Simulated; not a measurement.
# Relaxation around I on the O site in Al₂O₃

I on the O site in Al₂O₃, a crystal with space group R3̄c: charge state +1, in a supercell of 80 atoms. The atoms were relaxed with PBEsol.

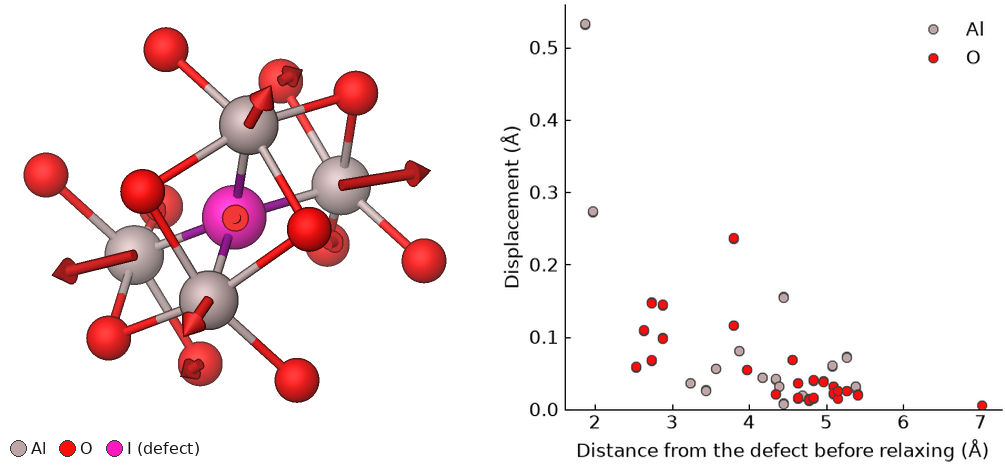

Left: the surroundings of the defect before relaxing, with arrows 3 times as long as the displacements. Right: how far each other atom moves.

The nearest neighbours of the I atom are four Al. Their distance from it grows from 1.92 to 2.34 Å on average. I itself leaves the site's centre by 0.21 Å. The largest displacement of another atom is 0.53 Å; beyond 4.8 Å, half the shortest distance between a defect and its periodic image, no atom moves by more than 0.08 Å.

The run (relaxation of atoms, PBEsol, Al32IO47, 80 atoms, charge +1, k-mesh 1×1×1, cutoff 420 eV) took 58 s on 4 threads of Arm Neoverse V1, shared host.
